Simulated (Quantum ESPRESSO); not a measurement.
The S L₃ edge of atom 2 in CdS (Fm-3m), with 6 Cd at 2.75 Å (octahedral, site symmetry m-3m), was computed in 2 ways: excited-electron core hole (neutral cell) and no core hole. Program and functional: Quantum ESPRESSO XSpectra, LDA, Lorentzian half width 0.3 eV up to 4 eV, rising linearly to 2.5 eV at 25 eV; cells of 2 and 8 atoms (the run without a hole in the smaller).

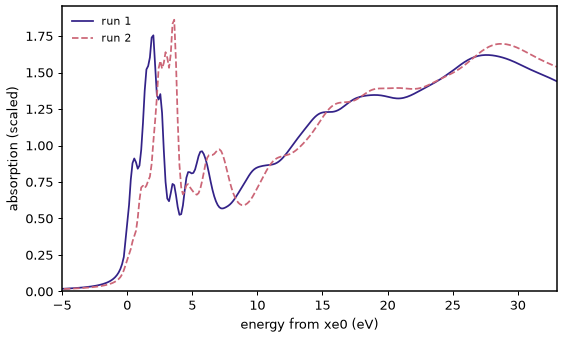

Each run is counted from its own lowest empty level or Fermi level and scaled to a mean of 1 over its first 20 eV.

Which run is which?

Run 1: excited-electron core hole (neutral cell) (area from −2 to 6 eV 6.0, main maxima 0.5 eV (0.91), 2.0 eV (1.76), 2.5 eV (1.35) and 5.8 eV (0.96)). Run 2: no core hole (area from −2 to 6 eV 5.8, main maxima 2.5 eV (1.58), 2.9 eV (1.64), 3.6 eV (1.86) and 7.1 eV (0.97)). With each curve scaled to its own mean, the area from −2 to 6 eV with the hole is 6.0 against 5.8, and the centre of weight from −1 to 20 eV moves by -0.1 eV (first and strongest maxima below 20 eV: 2.5 eV (1.58), 2.9 eV (1.64) and 3.6 eV (1.86) without the hole, 0.5 eV (0.91), 2.0 eV (1.76), 2.5 eV (1.35) and 5.8 eV (0.96) with it); the shape changes all the same, by 26 % r.m.s.

Wall times in the study that this comes from, which may hold more runs than are used here (LDA, CdS, cutoff 43 Ry), on shared hosts:

| program | run | atoms | k-mesh | core hole | hardware | wall time |
| --- | --- | --- | --- | --- | --- | --- |
| Quantum ESPRESSO's pw.x | SCF | 2 | 8×8×8 | – | 4 MPI ranks of Intel Xeon 6975P-C (Granite Rapids) | 5.6 s |
| Quantum ESPRESSO's xspectra.x | a stored spectrum broadened anew | 2 | 9×9×9 | – | 1 thread of Intel Xeon 6975P-C (Granite Rapids) | 17 s |
| Quantum ESPRESSO's pw.x | SCF | 8 | 5×5×5 | XCH | 4 MPI ranks of Intel Xeon 6975P-C (Granite Rapids) | 29 s |
| Quantum ESPRESSO's xspectra.x | a stored spectrum broadened anew | 8 | 6×6×6 | XCH | 1 thread of Intel Xeon 6975P-C (Granite Rapids) | 6.7 s |

Each time is that of one step. Some steps read the files of earlier runs, which need not all be listed here.

[Hosts, paths, dates, database ids (printed as entryN), source tags and the programs' standing remarks are cut or masked in the printed files.]

[Lists of maxima count a maximum above −3 eV only where it reaches 4 % of the highest in the window and stands out from its surroundings by 2 % of it (1.5 % where it reaches 55 %); shoulders and weaker maxima are passed over, and of the rest the first, up to two pre-edge ones and the few strongest are named.]

[This study's Quantum ESPRESSO runs used version 7.5.]
